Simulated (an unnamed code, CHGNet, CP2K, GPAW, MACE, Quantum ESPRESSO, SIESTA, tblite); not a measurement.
**Other levels on void in ZrH (64 atoms)**

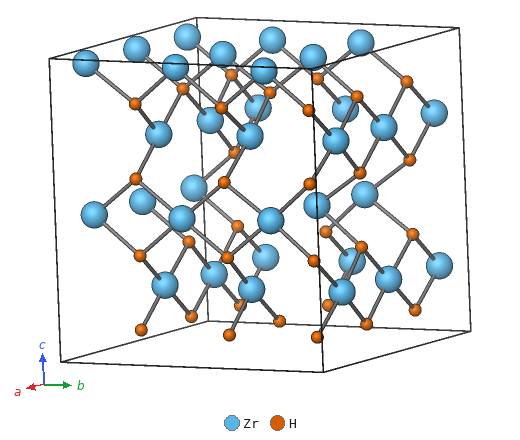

The cell (zirconium blue, hydrogen orange).

The cell holds 64 atoms: 32 Zr and 32 H. Its edges and angles: a = 9.728 Å, b = 9.728 Å, c = 9.896 Å, α = 90.0°, β = 90.0°, γ = 90.0°. It derives from ZrH (P4_2/mmc (measured, COD)), repeated 3×3×2. P4_2/mmc (COD entry) ZrH (cell 3.243, 3.243, 4.948, 90, 90, 90), 3 x 3 x 2 conventional cells, the 4 Zr, 4 H nearest the centre removed; not relaxed, displaced by a Gaussian of 0.02 Å. Then every atom was moved at random, 0.03 Å r.m.s. a Cartesian component (hydrogen 0.6 of that). Nearest the centre at fractional (0.547, 0.545, 0.519): H55 at 2.75 Å, H41 at 2.82 Å, Zr62 at 3.01 Å, Zr37 at 3.10 Å, H39 at 3.12 Å, H35 at 3.23 Å, Zr43 at 3.41 Å, Zr34 at 3.50 Å.

Geometry: as built.

The reference, a calculation:

```
method                 : Kohn-Sham DFT, PBE, SSSP efficiency 1.3.0 pseudopotentials, plane waves (Quantum ESPRESSO 7.5); sssp-pbe-1.3.0-efficiency, cutoffs 45/360 Ry, Γ point
r.m.s. force component : 0.3871 eV/Å
longest force          : 1.804 eV/Å
pressure               : -1.537 GPa
time                   : 2.5 min on 2 MPI ranks of Arm Neoverse V1, shared host
CPU time               : 5 min
```

Runs, in no order:
A. tblite GFN1-xTB: GFN1-xTB tight binding, diagonalisation
B. MACE MP-0b3 medium potential: machine-learned interatomic potential MACE MP-0b3 medium, trained on PBE(+U) plane-wave data
C. CP2K PBE, DZVP-MOLOPT-SR, 600/50 Ry, diagonalisation: Kohn-Sham DFT, PBE, GTH-PBE pseudopotentials, Gaussian and plane waves, DZVP-MOLOPT-SR-GTH, diagonalisation
D. SIESTA PBE, DZP, shift 0.02 Ry, mesh 300 Ry: Kohn-Sham DFT, PBE, PseudoDojo 0.4.1 norm-conserving pseudopotentials (converted to PSML), numerical atomic orbitals (DZP), diagonalisation

Q: Order them from the smallest to the largest r.m.s. force difference.

C, D, B, A.

```csv
run,"Δ force, r.m.s. (meV/Å)",share of r.m.s. force (%)
"C. CP2K PBE, DZVP-MOLOPT-SR, 600/50 Ry, diagonalisation",13.9,3.60
"D. SIESTA PBE, DZP, shift 0.02 Ry, mesh 300 Ry",33.9,8.76
B. MACE MP-0b3 medium potential,182,47.1
A. tblite GFN1-xTB,268,69.3
```

Periodic xTB results under one method name differ between programs and library versions. Machine-learned potentials mimic data converged in k, so the reference's own k-point error enters their differences. The runs have no spin polarisation, so any moments at edges, vacancies or dangling bonds can't form. The electronic-structure runs sample only Γ, in a cell whose shortest periodic width is 10 Å, which is coarse for a cell with partly filled levels.

[Logs are printed without paths, hosts, clocks, repeated set-up lines and the standing remarks that a program may print on its own settings, such as how far it seeks lower states.]

[Hosts, paths, dates, database ids (printed as entryN), source tags and the programs' standing remarks are cut or masked in the printed files.]
